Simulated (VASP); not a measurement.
## Te: structure and properties in VASP

What structure and properties does r2SCAN + rVV10 give Te, and how near are they to the measured ones? The steps: full relaxation (r2SCAN + rVV10), second relaxation, density, ELF and potential (r2SCAN + rVV10), bands along the symmetry lines (r2SCAN + rVV10), density of states (r2SCAN + rVV10), zone-centre phonons (r2SCAN + rVV10), optical spectrum (r2SCAN + rVV10), band structure (r2SCAN + rVV10 + SOC), band structure (HSE06), bands along the symmetry lines (TB-mBJ) and bands along the symmetry lines (r2SCAN + rVV10), changed input. The start is a cell from a database of measured crystal structures.

Calculated with VASP 6.6.1; r2SCAN with rVV10; plane waves and PAW (Te), in the first sound run; inputs show where later runs differ.

The experiments to compare with:

For Te, hexagonal (trigonal) (bulk reference, 300 K), “Influence of Deposition Method on the Structural and Optical Properties of Ge2Sb2Te5” (2021, pmc:8269865) gives, by Raman, 633 nm: Raman mode (A1 mode) 120 cm⁻¹ [bulk reference sample; assignment from literature].

### Step 1. The structure

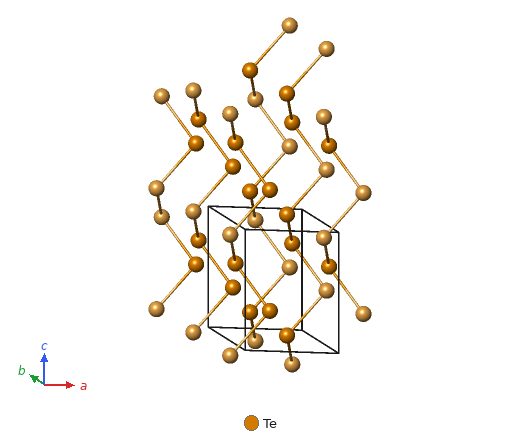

The cell as given, slightly off an axis (tellurium orange). 1×2×2 cells are drawn. Some periodic images of atoms are drawn too.

As a file:

```
Te
1.0
     4.45720    0.00000    0.00000
    -2.22860    3.86005    0.00000
     0.00000    0.00000    5.92900
Te
3
Cartesian
  1.1736 0.0000 1.9763
  -0.5868 1.0164 3.9527
  1.6418 2.8437 0.0000
```

### Step 2. Full relaxation (r2SCAN + rVV10)

The start need not lie at this functional's minimum. ISIF = 3 frees volume, shape and positions, and EDIFFG sets the threshold on forces and stress at which the search stops. r2SCAN adds the kinetic-energy density, costs more than a GGA and is run with LASPH. LUSE_VDW switches on a nonlocal correlation term for dispersion.

INCAR reads:

```
SYSTEM = Te
PREC = Accurate
ENCUT = 400
EDIFF = 1E-06
NELM = 100
ISMEAR = 0
SIGMA = 0.05
LREAL = .FALSE.
ALGO = Normal
METAGGA = R2SCAN
LUSE_VDW = .TRUE.
IVDW_NL = 2
BPARAM = 11.95
CPARAM = 0.0093
LASPH = .TRUE.
NBANDS = 15
LORBIT = 11
LWAVE = .FALSE.
LCHARG = .FALSE.
KPAR = 2
IBRION = 2
NSW = 60
ISIF = 3
EDIFFG = -0.01
```

POSCAR reads:

```
Te
1.0
    4.4572000000      0.0000000000      0.0000000000
   -2.2286000000      3.8600484297      0.0000000000
    0.0000000000      0.0000000000      5.9290000000
Te
3
Direct
    0.2633000000      0.0000000000      0.3333333333
    0.0000000000      0.2633000000      0.6666666667
    0.7367000000      0.7367000000      0.0000000000
```

KPOINTS reads:

```
Automatic mesh
0
Gamma
6 6 4
0 0 0
```

PAW data sets: Te (PBE family, release 64).

Started as:

```sh
mpirun -np 2 vasp_std
```

What it wrote:

```text
[banner, memory and clock lines left out]
running    2 mpi-ranks, on    1 nodes
 distrk:  each k-point on    1 cores,    2 groups
 distr:  one band on    1 cores,    1 groups

 POSCAR found type information on POSCAR Te
 POSCAR found :  1 types and       3 ions
|                                                                             |
|               ----> ADVICE to this user running VASP <----                  |
|                                                                             |
|     You have switched on vdW-DFT.                                           |
|     This routine was written and supplied by Jiri Klimes. We recommend      |
|     that you carefully read and cite the following publications:            |
|       J. Klimes, D.R. Bowler, A. Michelides                                 |
|          J. Phys.: Cond Matt. 22 022201 (2010)                              |
|       J. Klimes, D.R. Bowler, A. Michelides                                 |
|          Phys. Rev. B. 83, 195131 (2011)                                    |
|     and references therein.                                                 |
|                                                                             |

|                                                                             |
|               ----> ADVICE to this user running VASP <----                  |
|                                                                             |
|     You enforced a specific xc type in the INCAR file but a different       |
|     [... a line on the potential file left out ...]
|     I HOPE YOU KNOW WHAT YOU ARE DOING!                                     |
|                                                                             |

 LDA part: xc-table for (None), standard interpolation
 POSCAR, INCAR and KPOINTS ok, starting setup
 FFT: planning ... GRIDC
 FFT: planning ... GRID_SOFT
 FFT: planning ... GRID
 WAVECAR not read
 entering main loop
       N       E                     dE             d eps       ncg     rms          rms(c)
Total rVV10 correction in eV:      0.4777889    27.8910393
Total rVV10 correction in eV:      0.4777889    27.8910393
DAV:   1    -0.220450865694E+01   -0.22045E+01   -0.56207E+03   720   0.792E+02
DAV:   2    -0.745286706810E+02   -0.72324E+02   -0.68226E+02   938   0.134E+02
DAV:   3    -0.787357226090E+02   -0.42071E+01   -0.41869E+01   846   0.365E+01
DAV:   4    -0.787972395441E+02   -0.61517E-01   -0.61507E-01  1054   0.534E+00
DAV:   5    -0.787981820470E+02   -0.94250E-03   -0.94250E-03   917   0.570E-01    0.103E+01
Total rVV10 correction in eV:      0.4762971    27.8910392
Total rVV10 correction in eV:      0.4762971    27.8910392
DAV:   6    -0.757116960111E+02    0.30865E+01   -0.49489E-01   769   0.509E+00    0.760E+00
Total rVV10 correction in eV:      0.4871030    27.8910392
Total rVV10 correction in eV:      0.4871030    27.8910392
DAV:   7    -0.757347289281E+02   -0.23033E-01   -0.96249E-02   923   0.212E+00    0.256E+00
Total rVV10 correction in eV:      0.4839263    27.8910392
Total rVV10 correction in eV:      0.4839263    27.8910392
DAV:   8    -0.757314414121E+02    0.32875E-02   -0.16331E-02   818   0.785E-01    0.158E-01
Total rVV10 correction in eV:      0.4841484    27.8910392
Total rVV10 correction in eV:      0.4841484    27.8910392
DAV:   9    -0.757315436070E+02   -0.10219E-03   -0.70505E-04  1004   0.162E-01    0.105E-01
Total rVV10 correction in eV:      0.4847546    27.8910392
Total rVV10 correction in eV:      0.4847546    27.8910392
DAV:  10    -0.757317026898E+02   -0.15908E-03   -0.15539E-04   832   0.935E-02    0.404E-02
Total rVV10 correction in eV:      0.4850593    27.8910392
Total rVV10 correction in eV:      0.4850593    27.8910392
DAV:  11    -0.757317288879E+02   -0.26198E-04   -0.49841E-05   888   0.508E-02    0.199E-02
Total rVV10 correction in eV:      0.4850596    27.8910392
Total rVV10 correction in eV:      0.4850596    27.8910392
DAV:  12    -0.757317288673E+02    0.20529E-07   -0.47770E-06   888   0.137E-02
Total rVV10 correction in eV:      0.4850693    27.8910392
Total rVV10 correction in eV:      0.4850693    27.8910392
Total rVV10 correction in eV:      0.4850682    27.8910392
Total rVV10 correction in eV:      0.4850682    27.8910392
   1 F= -.75731729E+02 E0= -.75731729E+02  d E =-.757317E+02
 curvature:   0.00 expect dE= 0.000E+00 dE for cont linesearch  0.000E+00
 trial: gam= 0.00000 g(F)=  0.213E-02 g(S)=  0.137E-01 ort = 0.000E+00 (trialstep = 0.100E+01)
 search vector abs. value=  0.159E-01
 bond charge predicted
       N       E                     dE             d eps       ncg     rms          rms(c)
Total rVV10 correction in eV:      0.4845092    27.8910392
Total rVV10 correction in eV:      0.4845092    27.8910392
DAV:   1    -0.757439209845E+02   -0.12192E-01   -0.54620E-01   720   0.343E+00    0.960E-01
Total rVV10 correction in eV:      0.4887285    27.8910390
Total rVV10 correction in eV:      0.4887285    27.8910390
DAV:   2    -0.757381004584E+02    0.58205E-02   -0.22283E-02   825   0.891E-01    0.455E-01
Total rVV10 correction in eV:      0.4928737    27.8910390
Total rVV10 correction in eV:      0.4928737    27.8910390
DAV:   3    -0.757334819389E+02    0.46185E-02   -0.71804E-03   769   0.409E-01    0.277E-01
Total rVV10 correction in eV:      0.4942038    27.8910390
Total rVV10 correction in eV:      0.4942038    27.8910390
DAV:   4    -0.757331674409E+02    0.31450E-03   -0.77743E-04   937   0.146E-01    0.273E-01
Total rVV10 correction in eV:      0.4943709    27.8910390
Total rVV10 correction in eV:      0.4943709    27.8910390
DAV:   5    -0.757331518140E+02    0.15627E-04   -0.35862E-05  1052   0.424E-02    0.153E-01
Total rVV10 correction in eV:      0.4947439    27.8910390
Total rVV10 correction in eV:      0.4947439    27.8910390
DAV:   6    -0.757331256158E+02    0.26198E-04   -0.34682E-05   888   0.362E-02    0.378E-03
Total rVV10 correction in eV:      0.4947518    27.8910390
Total rVV10 correction in eV:      0.4947518    27.8910390
DAV:   7    -0.757331250621E+02    0.55364E-06   -0.14661E-06   745   0.877E-03
Total rVV10 correction in eV:      0.4947742    27.8910390
Total rVV10 correction in eV:      0.4947742    27.8910390
Total rVV10 correction in eV:      0.4947693    27.8910390
Total rVV10 correction in eV:      0.4947693    27.8910390
   2 F= -.75733125E+02 E0= -.75733125E+02  d E =-.139619E-02
[...]
3 F= -.75735983E+02 E0= -.75735983E+02  d E =-.425447E-02
[...]
4 F= -.75735983E+02 E0= -.75735983E+02  d E =-.425459E-02
[...]
5 F= -.75735231E+02 E0= -.75735231E+02  d E =-.350212E-02
[...]
6 F= -.75735977E+02 E0= -.75735977E+02  d E =-.424830E-02
[...]
7 F= -.75736056E+02 E0= -.75736056E+02  d E =-.786384E-04
 ZBRENT: can't locate minimum, use default step
 trial-energy change:   -0.000079  1 .order   -0.000080   -0.000092   -0.000069
 step:   3.6528(harm=  3.6704)  dis= 0.00275  next Energy=   -75.736161 (dE=-0.184E-03)
 bond charge predicted
       N       E                     dE             d eps       ncg     rms          rms(c)
Total rVV10 correction in eV:      0.4903465    27.8910391
Total rVV10 correction in eV:      0.4903465    27.8910391
DAV:   1    -0.757361627754E+02   -0.10698E-03   -0.15474E-02   797   0.662E-01    0.773E-02
Total rVV10 correction in eV:      0.4904258    27.8910391
Total rVV10 correction in eV:      0.4904258    27.8910391
DAV:   2    -0.757361358175E+02    0.26958E-04   -0.46957E-04   853   0.129E-01    0.360E-02
Total rVV10 correction in eV:      0.4905281    27.8910391
Total rVV10 correction in eV:      0.4905281    27.8910391
DAV:   3    -0.757361367718E+02   -0.95428E-06   -0.57392E-05   958   0.491E-02    0.164E-02
Total rVV10 correction in eV:      0.4905824    27.8910391
Total rVV10 correction in eV:      0.4905824    27.8910391
DAV:   4    -0.757361435352E+02   -0.67634E-05   -0.17816E-05   832   0.267E-02    0.634E-03
Total rVV10 correction in eV:      0.4905947    27.8910391
Total rVV10 correction in eV:      0.4905947    27.8910391
DAV:   5    -0.757361440200E+02   -0.48485E-06   -0.84063E-07   563   0.603E-03
Total rVV10 correction in eV:      0.4906081    27.8910391
Total rVV10 correction in eV:      0.4906081    27.8910391
Total rVV10 correction in eV:      0.4906064    27.8910391
Total rVV10 correction in eV:      0.4906064    27.8910391
   8 F= -.75736144E+02 E0= -.75736144E+02  d E =-.166857E-03
 curvature:  -1.93 expect dE=-0.487E-04 dE for cont linesearch -0.271E-05
 trial: gam= 0.09860 g(F)=  0.201E-05 g(S)=  0.232E-04 ort =-0.122E-04 (trialstep = 0.146E+01)
 search vector abs. value=  0.239E-04
 reached required accuracy - stopping structural energy minimisation
```

Elapsed: 4.5 min, on 2 MPI ranks of Intel Xeon 6975P-C (Granite Rapids), shared host; peak memory 0.67 GiB; 8.8 min of CPU time.

The logs omit lines about the potential files and the build; timing stands in the text.

Parts of OUTCAR (step 2):

```text
ion  position               nearest neighbor table
   1  0.263  0.000  0.333-   3 2.84   2 2.84   3 3.49   3 3.49   2 3.49   2 3.49
   2  0.000  0.263  0.667-   3 2.84   1 2.84   3 3.49   3 3.49   1 3.49   1 3.49
   3  0.737  0.737  0.000-   2 2.84   1 2.84   1 3.49   2 3.49   2 3.49   1 3.49

  LATTYP: Found a hexagonal cell.
 ALAT       =     4.4572000000
 C/A-ratio  =     1.3302073050

 Subroutine GETGRP returns: Found  6 space group operations
 (whereof  2 operations were pure point group operations)

The static configuration has the point symmetry C_2 .
 The point group associated with its full space group is D_3 .

 Found     24 irreducible k-points:

   k-points           NKPTS =     24   k-points in BZ     NKDIM =     24   number of bands    NBANDS=     15

   dimension x,y,z NGX =    30 NGY =   30 NGZ =   40
   dimension x,y,z NGXF=    60 NGYF=   60 NGZF=   80

   ENCUT  =  400.0 eV  29.40 Ry    5.42 a.u.   7.27  7.27  9.67*2*pi/ulx,y,z

   NELECT =      18.0000    total number of electrons

 k-points in reciprocal lattice and weights: Automatic mesh
   0.00000000  0.00000000  0.00000000       0.007
   0.16666667  0.00000000  0.00000000       0.042
   0.33333333  0.00000000  0.00000000       0.042
   0.50000000  0.00000000  0.00000000       0.021
   0.16666667  0.16666667  0.00000000       0.042
   0.33333333  0.16666667  0.00000000       0.083
   0.33333333  0.33333333  0.00000000       0.014
   0.00000000  0.00000000  0.25000000       0.014
   0.16666667  0.00000000  0.25000000       0.042
[...]
0.33333333  0.16666667  0.50000000       0.083
   0.33333333  0.33333333  0.50000000       0.014

 average (electrostatic) potential at core
       1 -94.2487       2 -94.2487       3 -94.2487

 E-fermi :   5.7444

 k-point     1 :       0.0000    0.0000    0.0000
  band No.  band energies     occupation
    ...
      5       2.7110      2.00000
      6       2.7110      2.00000
      7       3.8688      2.00000
      8       3.8688      2.00000
      9       4.7538      2.00000
     10       6.7128      0.00000
     11       6.7128      0.00000
     12       7.3613      0.00000
     13      10.8924      0.00000
     14      10.8924      0.00000
    ...

 k-point     2 :       0.1667    0.0000    0.0000
  band No.  band energies     occupation
    ...
      5       2.0007      2.00000
      6       2.3567      2.00000
      7       4.2719      2.00000
      8       4.6052      2.00000
      9       4.7622      2.00000
     10       6.5732      0.00000
     11       6.6650      0.00000
     12       7.2463      0.00000
     13      10.3337      0.00000
     14      10.9290      0.00000
    ...

 k-point     3 :       0.3333    0.0000    0.0000
  band No.  band energies     occupation
    ...
      5       1.2603      2.00000
      6       1.8837      2.00000
      7       3.1812      2.00000
      8       4.5228      2.00000
      9       4.7074      2.00000
     10       6.6376      0.00000
     11       6.8135      0.00000
     12       8.5398      0.00000
     13       9.3045      0.00000
     14      11.8943      0.00000
    ...

  Total       -0.0232718     -0.0232718     -0.0190148      0.0000000      0.0000000      0.0000000
  in kB       -0.3603022     -0.3603022     -0.2943935      0.0000000      0.0000000      0.0000000
  external PRESSURE =      -0.3383327 kB  Pullay stress =       0.0000000 kB

  energy-cutoff  :      400.00
  volume of cell :      103.48
      direct lattice vectors                 reciprocal lattice vectors
     4.483302952  0.000000000 -0.000000000     0.223049839  0.128777884  0.000000000
    -2.241651476  3.882654250 -0.000000000    -0.000000000  0.257555769 -0.000000000
    -0.000000000  0.000000000  5.944929664    -0.000000000  0.000000000  0.168210569

 POSITION                                       TOTAL-FORCE (eV/Angst)
 -----------------------------------------------------------------------------------
      1.18656      0.00000      1.98164        -0.003727     -0.000000      0.000000
     -0.59328      1.02759      3.96329         0.001864     -0.003228      0.000000
      1.64837      2.85506     -0.00000         0.001864      0.003228     -0.000000
 -----------------------------------------------------------------------------------
    total drift:                                0.000000      0.000000      0.000000

  FREE ENERGIE OF THE ION-ELECTRON SYSTEM (eV)
  ---------------------------------------------------
  free  energy   TOTEN  =       -75.7361440200 eV

  energy  without entropy=      -75.7361440064  energy(sigma->0) =      -75.73614401

 reached required accuracy - stopping structural energy minimisation

 total charge
# of ion       s       p       d       tot
------------------------------------------
    1        1.435   1.836   0.043   3.314
    2        1.435   1.836   0.043   3.314
    3        1.435   1.836   0.043   3.314
--------------------------------------------------
tot          4.304   5.508   0.130   9.942

[... 3 further parts left out ...]
```

CONTCAR:

```
Te
   1.00000000000000
     4.4833029524280006    0.0000000000000000   -0.0000000000000000
    -2.2416514762140003    3.8826542496155803   -0.0000000000000000
    -0.0000000000000000    0.0000000000000000    5.9449296643890133
  Te
     3
Direct
     0.2646617998080378    0.0000000000000000    0.3333333332999970
     0.0000000000000000    0.2646617998080377    0.6666666667000030
     0.7353382001919622    0.7353382001919622    0.0000000000000000
```

The gap is read on the k-mesh alone, so it is an upper bound where the band edges lie off the mesh. The PAW data sets were made with PBE, which is usual practice but a small mismatch for other functionals. The run keeps the 6 symmetry operations of its start, so it cannot find a distortion of lower symmetry.

The steps of the relaxation:

```
step  energy less that of the first step (eV)  largest force (eV/Å)  pressure (GPa)  volume (Å³)
   1                                   0.0000                0.1213            0.83       102.01
   2                                  -0.0014                0.0684           -0.65       104.62
   3                                  -0.0043                0.0147            0.00       103.43
   4                                  -0.0043                0.0128            0.00       103.45
   5                                  -0.0035                0.0285           -0.34       104.04
   6                                  -0.0042                0.0106           -0.03       103.48
   7                                  -0.0043                0.0076           -0.03       103.48
   8                                  -0.0044                0.0037           -0.03       103.48
```

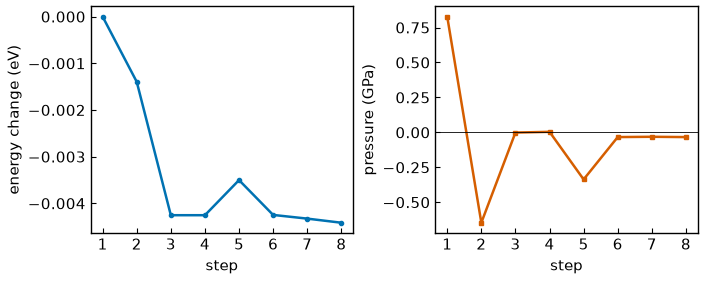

Energy and pressure along the relaxation.

```
conventional cell, symmetrised  before  after  change
                         a (Å)   4.457  4.483  +0.6 %
                         b (Å)   4.457  4.483  +0.6 %
                         c (Å)   5.929  5.945  +0.3 %
              volume (Å³/atom)   34.00  34.49  +1.4 %
```

The relaxed structure:

```
Te
1.0
     4.48330    0.00000    0.00000
    -2.24165    3.88265    0.00000
     0.00000    0.00000    5.94493
Te
3
Direct
  0.26466 0.00000 0.33333
  0.00000 0.26466 0.66667
  0.73534 0.73534 0.00000
```

This step gave:

```yaml
electrons: 18
bands: 15
irreducible_k_points: 24
symmetry_operations: 6
free_energy_toten: -75.7361 eV
fermi_energy: 5.744 eV
pressure: -0.03383 GPa
metallic: no
valence_top_at_k: 0.3333, 0.3333, 0.5
conduction_bottom_at_k: 0.3333, 0.3333, 0.5
least_direct_gap_at_k: 0.3333, 0.3333, 0.5
scf_cycles_over_all_ionic_steps: 50
gap_on_the_k_mesh: 0.3361 eV
least_direct_gap_on_the_k_mesh: 0.3361 eV
```

It ends with a largest force of 0.004 eV/Å and a pressure of -0.03 GPa. The volume lies +1.4 % from that of the database's start.

[end of part 1 of 7]

[Lines on the potential files, build, host, timing and source positions are cut from VASP's logs without a mark.]

[Logs are printed without paths, hosts, clocks, repeated set-up lines and the standing remarks that a program may print on its own settings, such as how far it seeks lower states.]

[Hosts, paths, dates, database ids (printed as entryN), source tags and the programs' standing remarks are cut or masked in the printed files.]

[A measured line is paired with the nearest computed mode of its activity, which favours agreement.]

[In band tables of VASP the shares of atoms and orbitals are scaled to a sum of 1 inside the atoms' spheres.]
